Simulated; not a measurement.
# The substitutional impurity P_N in Si3N4 (P6_3/m) at charge 0

One charge state (0) of a substitutional impurity in Si3N4 (P6_3/m), run in a cell of 42 host atoms with 1 N taken out and 1 P put in.

Program: an electronic-structure code. Level of theory: plane-wave PAW DFT, PBE; relaxation of all atoms of a supercell. Results are calculated unless marked as measured.

## Step 1: The starting structure

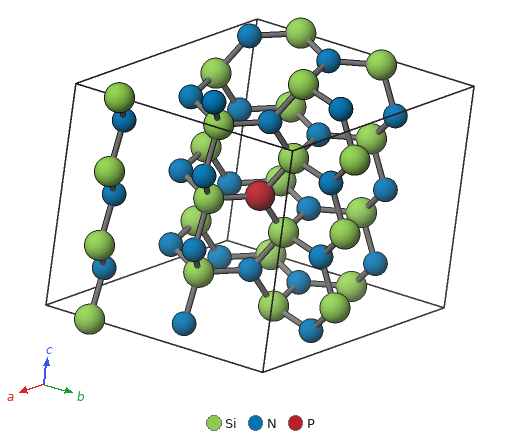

The starting structure, seen from a free direction (silicon green, nitrogen blue, phosphorus red). Some periodic images of atoms are drawn too.

The cell holds 42 atoms: 18 Si, 23 N and 1 P. Cell: a = 7.664 Å, b = 7.664 Å, c = 8.779 Å, α = 90.0°, β = 90.0°, γ = 120.0°. It derives from Si3N4 (space group P6_3/m). Nearest the centre at fractional (0.670, 0.701, 0.417): P25 at 0.00 Å, Si17 at 1.75 Å, Si5 at 1.75 Å, Si19 at 1.75 Å, N22 at 2.80 Å, N9 at 2.83 Å, N23 at 2.83 Å, N14 at 2.83 Å.

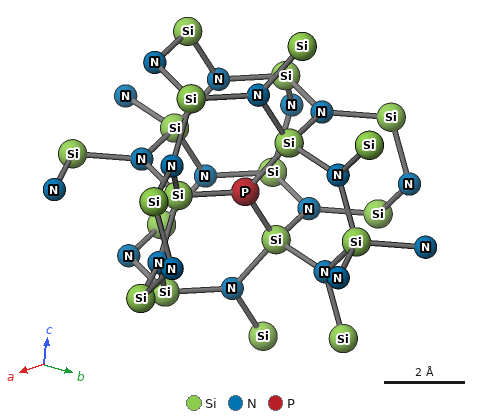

The atoms within 5 Å of the centre.

As a file:

```xyz
42
Lattice="7.6639 0.0000 0.0000 -3.8320 6.6372 0.0000 0.0000 0.0000 8.7788" Properties=species:S:1:pos:R:3 pbc="T T T"
Si   -1.3903    5.4755    2.1947
Si    2.2269    1.5337    0.7316
Si    4.0468    3.9417    0.7316
Si   -0.2148    2.6954    2.1947
Si    1.6051    5.1034    2.1947
Si    5.2222    1.1617    0.7316
N     0.0000    4.4248    2.1947
N     3.8320    2.2124    0.7316
N     4.8602    4.4468    2.1947
N    -1.4210    6.4325    0.7316
N     2.4492    4.6515    0.7316
N     1.3827    1.9857    2.1947
N    -1.0283    2.1903    0.7316
N     5.2529    0.2047    2.1947
Si   -1.3903    5.4755    5.1210
Si    2.2269    1.5337    3.6578
Si    4.0468    3.9417    3.6578
Si   -0.2148    2.6954    5.1210
Si    1.6051    5.1034    5.1210
Si    5.2222    1.1617    3.6578
N     0.0000    4.4248    5.1210
N     3.8320    2.2124    3.6578
N     4.8602    4.4468    5.1210
N    -1.4210    6.4325    3.6578
P     2.4492    4.6515    3.6578
N     1.3827    1.9857    5.1210
N    -1.0283    2.1903    3.6578
N     5.2529    0.2047    5.1210
Si   -1.3903    5.4755    8.0472
Si    2.2269    1.5337    6.5841
Si    4.0468    3.9417    6.5841
Si   -0.2148    2.6954    8.0472
Si    1.6051    5.1034    8.0472
Si    5.2222    1.1617    6.5841
N     0.0000    4.4248    8.0472
N     3.8320    2.2124    6.5841
N     4.8602    4.4468    8.0472
N    -1.4210    6.4325    6.5841
N     2.4492    4.6515    6.5841
N     1.3827    1.9857    8.0472
N    -1.0283    2.1903    6.5841
N     5.2529    0.2047    8.0472
```

Screening for the image-charge correction: ε∞ = (4.31, 4.31, 4.39), ε0 = (8.32, 8.32, 8.28), computed on the host (DFPT, PBEsol).

The cell's shortest repeat is 7.7 Å.

## Step 2: Relaxing the atoms, PBE

Random displacements of about 0.05 Å break the site symmetry at the start, so that the relaxation can reach a distorted minimum if there is one. Forces are taken at one point at (¼, ¼, ¼).

File q0.relax/input.yaml:

```yaml
crystal:
  lattice:
    - [7.66392171, 0.0, 0.0]
    - [-3.83196086, 6.63715089, 0.0]
    - [0.0, 0.0, 2.92627257]
  atoms:
    - { symbol: Si, position: [0.231083, 0.824973, 0.75] }
    - { symbol: Si, position: [0.40611, 0.231083, 0.25] }
    - { symbol: Si, position: [0.824973, 0.59389, 0.25] }
    - { symbol: Si, position: [0.175027, 0.40611, 0.75] }
    - { symbol: Si, position: [0.59389, 0.768917, 0.75] }
    - { symbol: Si, position: [0.768917, 0.175027, 0.25] }
    - { symbol: "N", position: [0.333333, 0.666667, 0.75] }
    - { symbol: "N", position: [0.666667, 0.333333, 0.25] }
    - { symbol: "N", position: [0.969165, 0.669992, 0.75] }
    - { symbol: "N", position: [0.299172, 0.969165, 0.25] }
    - { symbol: "N", position: [0.669992, 0.700828, 0.25] }
    - { symbol: "N", position: [0.330008, 0.299172, 0.75] }
    - { symbol: "N", position: [0.030835, 0.330008, 0.25] }
    - { symbol: "N", position: [0.700828, 0.030835, 0.75] }
  supercell: [1, 1, 3]
  defects: [{ substitution: { at: 24, symbol: P } }]
basis:
  ecutwfc: 420
  xc_grid: 2
hamiltonian:
  xc: pbe
kpoints:
  mp_grid: { grid: [1, 1, 1], shift: [0.25, 0.25, 0.25] }
scf:
  occupations: { method: fixed }
  max_iter: 100
output:
  forces: true
  charged_corrections:
    epsilon: [4.31, 4.31, 4.39]
    static_epsilon: [8.32, 8.32, 8.28]
    defect_position: [0.669992, 0.700828, 0.416667]
relax:
  f_tol: 0.02
  max_steps: 60
  random_displacement: { amplitude: 0.05, seed: 6149 }
checkpoint:
  write: "../q0.relax.run"
  compress: false
  write_wavefunctions: true
  write_every: 100000
```

Command:

```sh
dft run input.yaml --threads 4 --pin off --max-ram 9420MiB --backend cpu --events-out ev --progress --plain --runs-dir out
```

Numbers of over 12 decimals in the logs are rounded to 6 here.

The program printed:

```text
[... repeated set-up lines and file paths are left out, and long positions are rounded to six places ...]
Engine: dft, aarch64-unknown-linux-gnu
Pseudopotentials: kind: paw
Pseudopotential: Si, paw, valence charge 4, recommended cutoff 420 eV (normal), Si.paw
Pseudopotential: N, paw, valence charge 5, recommended cutoff 420 eV (normal), N.paw
Pseudopotential: P, paw, valence charge 5, recommended cutoff 420 eV (normal), P.paw
Functional definition: PBE
  parameter kappa = 0.804
  parameter beta = 0.066725
  exchange = pbe_x(kappa = kappa, mu = beta*pi^2/3)
  correlation = pbe_c(beta = beta)
Crystal: 42 atoms, lattice volume = 446.549 Å³
Basis set: ecut = 420 eV, 8723 PW (Γ), exchange–correlation on 108×108×120 points (8 copies of the dense FFT grid, shifted against one another)
Bands: 138, of which v1, the nominal top of the filled ones, is band 96 counted from 1 (95 counted from 0)
Symmetry: 1 space group operations
k-points: 1
Non-local potential: Si, projectors of the file, l = 0: 2, l = 1: 2, l = 2: 2
Non-local potential: N, projectors of the file, l = 0: 2, l = 1: 2, l = 2: 1
Non-local potential: P, projectors of the file, l = 0: 2, l = 1: 2, l = 2: 2
PAW form: soft (Blöchl's): semilocal exchange-correlation on the pseudo side does not see the compensation charge
PAW one-centre angular grid: Si, 110 points (default); XC on 64 Gauss nodes
PAW one-centre angular grid: N, 110 points (default); XC on 64 Gauss nodes
PAW one-centre angular grid: P, 110 points (default); XC on 64 Gauss nodes
Initial density: superposition of atomic densities (neutral atoms: chi_scale 0, normalization atom), corrected by the library's trained network
Initial wavefunctions: pseudopotential atomic-orbital guess
Functional: x = pbe(κ = 0.804, μ = 0.219515), c = pbe(β = 0.066725)
SCF iter   1: F=—  HF=-21064.645811 eV  |F-HF|=—  |Δ(HF+E_count)|=         —  Δρ=1.45e-2  dr2=4.29e0  ethr=1.77e-3  ⟨swp⟩=6.0  Hψ=560  notcnv=0  defer=40
preconditioner: auto → Resta (q_TF=auto, 2.370 Å⁻¹)  ε∞=4.0  [insulator: Δε(μ)=3.598 eV  Ē_g=14.006 eV  n_scr=96 (ndim 8)  ℏωp=24.3 eV  f_vac=0.034  ε∞_Penn≈4.0]
SCF iter   2: F=—  HF=-21063.478483 eV  |F-HF|=—  |Δ(HF+E_count)|=    1.17e0  Δρ=6.60e-3  dr2=8.58e-1  ethr=1.77e-3  ⟨swp⟩=4.0  Hψ=229  notcnv=0  defer=40
SCF iter   3: F=—  HF=-21063.178591 eV  |F-HF|=—  |Δ(HF+E_count)|=   3.00e-1  Δρ=2.44e-3  dr2=3.54e-2  ethr=4.47e-4  ⟨swp⟩=5.0  Hψ=232  notcnv=0  defer=40
SCF iter   4: F=—  HF=-21063.171455 eV  |F-HF|=—  |Δ(HF+E_count)|=   7.14e-3  Δρ=1.19e-3  dr2=5.77e-3  ethr=1.84e-5  ⟨swp⟩=5.0  Hψ=186  notcnv=0  defer=40
SCF iter   5: F=—  HF=-21063.170549 eV  |F-HF|=—  |Δ(HF+E_count)|=   9.06e-4  Δρ=2.69e-4  dr2=3.36e-4  ethr=3.00e-6  ⟨swp⟩=2.0  Hψ=215  notcnv=0  defer=40
SCF iter   6: F=—  HF=-21063.170673 eV  |F-HF|=—  |Δ(HF+E_count)|=   1.24e-4  Δρ=1.50e-4  dr2=1.01e-4  ethr=1.75e-7  ⟨swp⟩=2.0  Hψ=194  notcnv=0  defer=40
SCF iter   7: F=-21063.170687 eV  HF=-21063.170681 eV  |F-HF|=5.99e-6  |Δ(HF+E_count)|=   7.18e-6  Δρ=3.74e-5  dr2=7.01e-6  ethr=5.21e-9  ⟨swp⟩=4.0  Hψ=544  notcnv=0
SCF 1 converged in 7 iterations: F = -21063.170687 eV  dr2 = 7.01e-6
  greatest PAW one-centre occupation: 0.854 electrons in one spin orbital (limit 2), on the P atom at site 24 (counted from 0), in its partial waves of l = 0
relax step   1: F+E_penalty+E_count = -21063.17068658 eV  Δ(F+E_penalty+E_count) = +0.000e0 eV  max|allowed force component| = 1.715e1 eV/Å  Δτ_max = 0.0000 Å  (7 SCF iters, dr2 threshold 1.00e-5 eV, accepted)
[... the SCF cycles and remarks between the steps are left out from here to the last step ...]
relax step   2: F+E_penalty+E_count = -21070.06455494 eV  Δ(F+E_penalty+E_count) = -6.894e0 eV  max|allowed force component| = 5.277e0 eV/Å  Δτ_max = 0.1920 Å  (6 SCF iters, dr2 threshold 1.00e-4 eV, accepted)
relax step   3: F+E_penalty+E_count = -21072.02154588 eV  Δ(F+E_penalty+E_count) = -1.957e0 eV  max|allowed force component| = 1.080e0 eV/Å  Δτ_max = 0.2000 Å  (6 SCF iters, dr2 threshold 1.00e-4 eV, accepted)
relax step   4: F+E_penalty+E_count = -21072.10732954 eV  Δ(F+E_penalty+E_count) = -8.578e-2 eV  max|allowed force component| = 1.062e0 eV/Å  Δτ_max = 0.2000 Å  (5 SCF iters, dr2 threshold 7.29e-5 eV, accepted)
relax step   5: F+E_penalty+E_count = -21072.16309185 eV  Δ(F+E_penalty+E_count) = -5.576e-2 eV  max|allowed force component| = 1.766e-1 eV/Å  Δτ_max = 0.0394 Å  (4 SCF iters, dr2 threshold 7.04e-5 eV, accepted)
relax step   6: F+E_penalty+E_count = -21072.19961359 eV  Δ(F+E_penalty+E_count) = -3.652e-2 eV  max|allowed force component| = 1.189e-1 eV/Å  Δτ_max = 0.1086 Å  (7 SCF iters, dr2 threshold 1.95e-6 eV, accepted)
relax step   7: F+E_penalty+E_count = -21072.21077888 eV  Δ(F+E_penalty+E_count) = -1.117e-2 eV  max|allowed force component| = 1.382e-1 eV/Å  Δτ_max = 0.0875 Å  (7 SCF iters, dr2 threshold 8.83e-7 eV, accepted)
relax step   8: F+E_penalty+E_count = -21072.21442792 eV  Δ(F+E_penalty+E_count) = -3.649e-3 eV  max|allowed force component| = 3.287e-2 eV/Å  Δτ_max = 0.0183 Å  (4 SCF iters, dr2 threshold 8.65e-6 eV, accepted)
SCF iter   1: F=—  HF=-21072.214764 eV  |F-HF|=—  |Δ(HF+E_count)|=         —  Δρ=2.28e-4  dr2=2.04e-4  ethr=1.05e-6  ⟨swp⟩=4.0  Hψ=282  notcnv=0  defer=40
SCF iter   2: F=—  HF=-21072.214729 eV  |F-HF|=—  |Δ(HF+E_count)|=   3.46e-5  Δρ=1.18e-4  dr2=4.85e-5  ethr=1.06e-7  ⟨swp⟩=2.0  Hψ=217  notcnv=0  defer=40
SCF iter   3: F=—  HF=-21072.214570 eV  |F-HF|=—  |Δ(HF+E_count)|=   1.59e-4  Δρ=3.09e-5  dr2=3.32e-6  ethr=2.53e-8  ⟨swp⟩=2.0  Hψ=180  notcnv=0  defer=40
SCF iter   4: F=—  HF=-21072.214570 eV  |F-HF|=—  |Δ(HF+E_count)|=   3.24e-7  Δρ=9.24e-6  dr2=3.10e-7  ethr=1.73e-9  ⟨swp⟩=2.0  Hψ=190  notcnv=0  defer=40
SCF iter   5: F=-21072.214570 eV  HF=-21072.214570 eV  |F-HF|=1.84e-8  |Δ(HF+E_count)|=   1.08e-7  Δρ=1.99e-6  dr2=2.08e-8  ethr=5.21e-11  ⟨swp⟩=5.0  Hψ=431  notcnv=0
SCF 9 converged in 5 iterations: F = -21072.214570 eV  dr2 = 2.08e-8
relax step   9: F+E_penalty+E_count = -21072.21456995 eV  Δ(F+E_penalty+E_count) = -1.420e-4 eV  max|allowed force component| = 7.932e-3 eV/Å  Δτ_max = 0.0025 Å  (5 SCF iters, accepted)
NSCF: frozen V_eff on 1 k-points
the band table was solved once a step of the walk had ended and its energy, with any forces and stress, was formed, with the checks that follow a solve (830 applications of the Hamiltonian). They found nothing against the state; [...]
SCF converged after 5 iterations
Free energy (F): -21072.214570 eV
Harris-Foulkes:  -21072.214570 eV  (|F-HF|=1.84e-8)
Internal energy: -21072.214570 eV  (E = F + TS)
E sigma→0 (E₀):  -21072.214570 eV
Fermi energy:    8.709109 eV
--- Per-component energies (eV) ---
  E_band       = 203.471295
  E_kinetic    = 4001.308847
  E_local      = -6407.039272  (includes V_loc(G=0)·N_el)
  E_nonlocal   = 1522.963550
  E_hartree    = 2161.230248
  E_xc         = -2486.390834
  E_vxc        = -2725.846231  (∫ρ·V_xc dr)
  E_paw        = -12743.467413  (= ΣΔE_a)
  E_vpaw       = -510.378359  (= ΣTr[D̂ρ^β])
  E_aug_tail   = 0.002392  (compensation charges beyond the density's cutoff)
  E_ewald      = -7120.822088
  E_smearing   = -0.000000  (= −TS)
  E_closure    = 0.000000  (closes the sum)
  Σ components = -21072.214570   (vs F -21072.214570, Δ=0.00e0)
--- Forces (eV/Å), atoms counted from 1 ---
  atom   1  Si     0.00069853    -0.00015130     0.00123076
  atom   2  Si     0.00001527     0.00145835    -0.00007399
  [... 2 atoms left out ...]
  atom   5  Si     0.00180937    -0.00277891     0.00073964
  [... 3 atoms left out ...]
  atom   9  N      0.00148110    -0.00130995     0.00124146
  [... 4 atoms left out ...]
  atom  14  N     -0.00136418     0.00093180     0.00060750
  [... 2 atoms left out ...]
  atom  17  Si    -0.00793067     0.00186541     0.00066371
  [... 1 atom left out ...]
  atom  19  Si     0.00108798    -0.00205812     0.00014489
  [... 1 atom left out ...]
  atom  21  N     -0.00108827    -0.00066438     0.00090583
  atom  22  N      0.00299655     0.00394113    -0.00013508
  atom  23  N      0.00167021    -0.00127931    -0.00193538
  [... 1 atom left out ...]
  atom  25  P      0.00144956    -0.00146678    -0.00061141
  [... 2 atoms left out ...]
  atom  28  N     -0.00120393     0.00074119    -0.00149100
  [... 14 atoms left out ...]
  max |Σ_I F_I| component: 6.54e-5 eV/Å
--- Band table (eV) ---
  k-point 0: bands = ["-9.4286", "-9.0775", "-8.8612", "-8.7357", [... 130 left out ...] "16.9477", "17.0954", "17.1682", "17.2938"]
--- Relaxed structure (9 steps of the walk, 9 accepted, 0 SCFs on fresh bases) ---
  F+E_penalty+E_count = -21072.21456995 eV   max|allowed force component| = 7.932e-3 eV/Å
  atoms:
    - { symbol: Si, position: [0.234462, 0.831941, 0.249400] }
    - { symbol: Si, position: [0.401909, 0.231582, 0.083071] }
    [... 2 atoms left out ...]
    - { symbol: Si, position: [0.587048, 0.775636, 0.230625] }
    [... 3 atoms left out ...]
    - { symbol: N, position: [0.976958, 0.662871, 0.246093] }
    [... 4 atoms left out ...]
    - { symbol: N, position: [0.706539, 0.032802, 0.245076] }
    [... 2 atoms left out ...]
    - { symbol: Si, position: [0.854718, 0.562641, 0.417492] }
    [... 1 atom left out ...]
    - { symbol: Si, position: [0.587066, 0.775829, 0.604221] }
    [... 1 atom left out ...]
    - { symbol: N, position: [0.329199, 0.669757, 0.593035] }
    - { symbol: N, position: [0.667078, 0.311665, 0.417446] }
    - { symbol: N, position: [0.976854, 0.662861, 0.588916] }
    [... 1 atom left out ...]
    - { symbol: P, position: [0.624768, 0.633764, 0.417508] }
    [... 2 atoms left out ...]
    - { symbol: N, position: [0.706452, 0.032866, 0.589918] }
    [... 14 atoms left out ...]
```

The job ended after 24 s (4 threads of Arm Neoverse V1, shared host; peak memory 0.68 GiB).

Relaxation path:

| step | energy less that of the first step (eV) | largest force component (eV/Å) |
| --- | --- | --- |
| 1 | 0.0000 | 17.1476 |
| 2 | -6.8939 | 5.2773 |
| 3 | -8.8509 | 1.0800 |
| 4 | -8.9366 | 1.0617 |
| 5 | -8.9924 | 0.1766 |
| 6 | -9.0289 | 0.1189 |
| 7 | -9.0401 | 0.1382 |
| 8 | -9.0437 | 0.0329 |
| 9 | -9.0439 | 0.0079 |

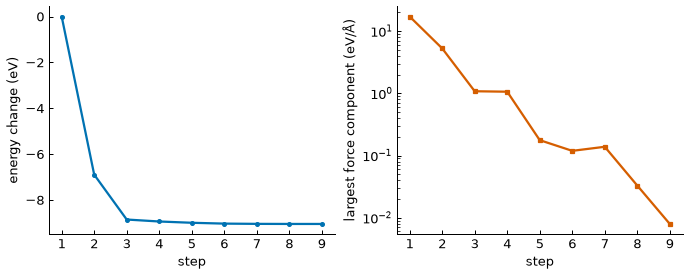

Energy and largest force along the relaxation.

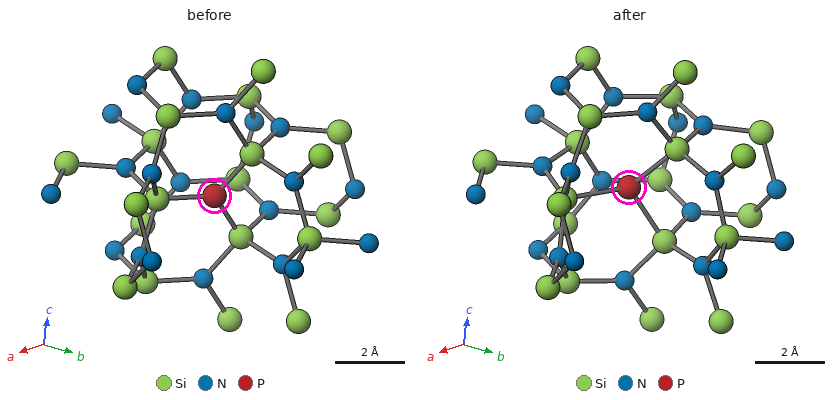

Before and after: the atoms that start within 5 Å of the centre. P25, which moves most, is ringed if it is among them.

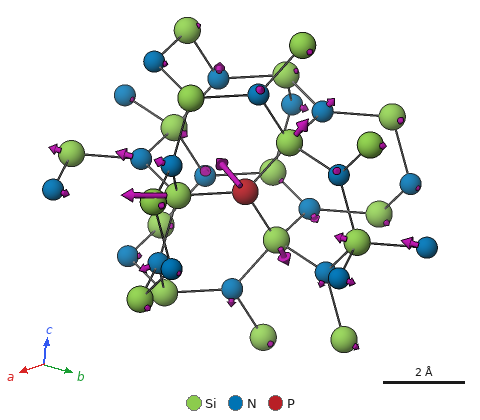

Displacements in the relaxation from the typed sites near the centre, exaggerated, the mean shift taken out; the longest in the cell stands for 0.45 Å.

The atoms that moved most (Å, from the sites as typed, ahead of the random displacement, the mean shift of all atoms taken out):

| atom | dx | dy | dz | length |
| --- | --- | --- | --- | --- |
| P25 | -0.088 | -0.439 | 0.000 | 0.448 |
| Si17 | 0.349 | -0.202 | 0.000 | 0.403 |
| Si5 | -0.077 | 0.050 | -0.177 | 0.200 |
| Si19 | -0.077 | 0.052 | 0.176 | 0.199 |
| N22 | 0.088 | -0.138 | 0.000 | 0.163 |
| Si20 | 0.063 | -0.097 | 0.000 | 0.116 |
| N26 | -0.074 | -0.084 | 0.029 | 0.115 |
| N12 | -0.073 | -0.083 | -0.028 | 0.115 |

The largest force component ends at 0.0079 eV/Å, within the tolerance of 0.02 eV/Å. The energy fell by 9.04 eV, counted from the randomly displaced start.

Neighbours of P25 at the end:

| atom | distance (Å) |
| --- | --- |
| Si19 | 2.066 |
| Si5 | 2.067 |
| Si17 | 2.089 |
| Si16 | 2.610 |
| N22 | 2.646 |
| N21 | 2.865 |
| N7 | 2.866 |
| N12 | 2.944 |
| N26 | 2.945 |
| N23 | 2.999 |
| N9 | 3.000 |

## Step 3: A series in pseudopotential files

File q0.fdefault/input.yaml:

```yaml
crystal:
  checkpoint: "../q0.relax.run"
  host: checkpoint
basis:
  ecutwfc: 420
  xc_grid: 2
hamiltonian:
  xc: pbe
  pseudopotentials: { kind: paw }
kpoints:
  mp_grid: { grid: [1, 1, 1], shift: [0.25, 0.25, 0.25] }
scf:
  occupations: { method: fixed }
  max_iter: 100
output:
  forces: true
  charged_corrections:
    epsilon: [4.31, 4.31, 4.39]
    static_epsilon: [8.32, 8.32, 8.28]
    defect_position: [0.669992, 0.700828, 0.416667]
  eigenvalues: true
checkpoint:
  write: "../q0.fdefault.run"
  compress: false
  write_wavefunctions: false
  write_every: 100000
```

Single points on the same structure, on Arm Neoverse V1, shared host:

| setting | threads | largest force (eV/Å) | SCF cycles | time | peak memory (GiB) |
| --- | --- | --- | --- | --- | --- |
| kind paw ecutwfc 420 | 4 | 0.008 | 8 | 4.1 s | 0.66 |
| kind paw source dft ecutwfc 700 | 4 | 0.014 | 11 | 10 s | 1.2 |
| kind paw source jth ecutwfc 600 | 4 | 0.043 | 11 | 8.9 s | 1.1 |
| kind nc ecutwfc 1000 | 4 | 0.037 | 10 | 12 s | 1.4 |

## Step 4: Outcome

```
charge                                                                 : 0
total moment                                                           : none, the run has no spin polarisation
energy gained in the first finished relaxation of this state as set up : 9.04 eV, from the randomly displaced start
largest displacement from the ideal sites                              : 0.45 Å
neighbours of P25                                                      : Si 2.07, Si 2.07, Si 2.09, Si 2.61, N 2.65, N 2.86, N 2.87 Å
move of P25 off its site                                               : 0.45 Å
```

In words: At charge 0 the cell relaxes by 9.04 eV from its start (a figure that depends in part on that start) in its first finished relaxation; after the last one (PBE) atoms stand up to 0.45 Å from the ideal sites. The energy fell by 9.044 eV from the randomly displaced start; against the sites as typed, P25 ends farthest off, by 0.45 Å, once the mean shift is taken out. The character of the states at the filling edge was not obtained, because no run with that analysis finished for this charge. What this leaves open: one k-point off the zone centre stands for the whole zone; the images are only 7.7 Å apart; PBE makes the gap too small and tends to spread out bound carriers.

[Logs are printed without paths, hosts, clocks, repeated set-up lines and the standing remarks that a program may print on its own settings, such as how far it seeks lower states.]

[Hosts, paths, dates, database ids (printed as entryN), source tags and the programs' standing remarks are cut or masked in the printed files.]

[A defect's name tells the site on which it was built; relaxed atoms can leave that site.]

[For some hosts the program warned that the k-mesh of the response run may be too coarse for force constants and the static dielectric constant; such warnings are not shown here.]
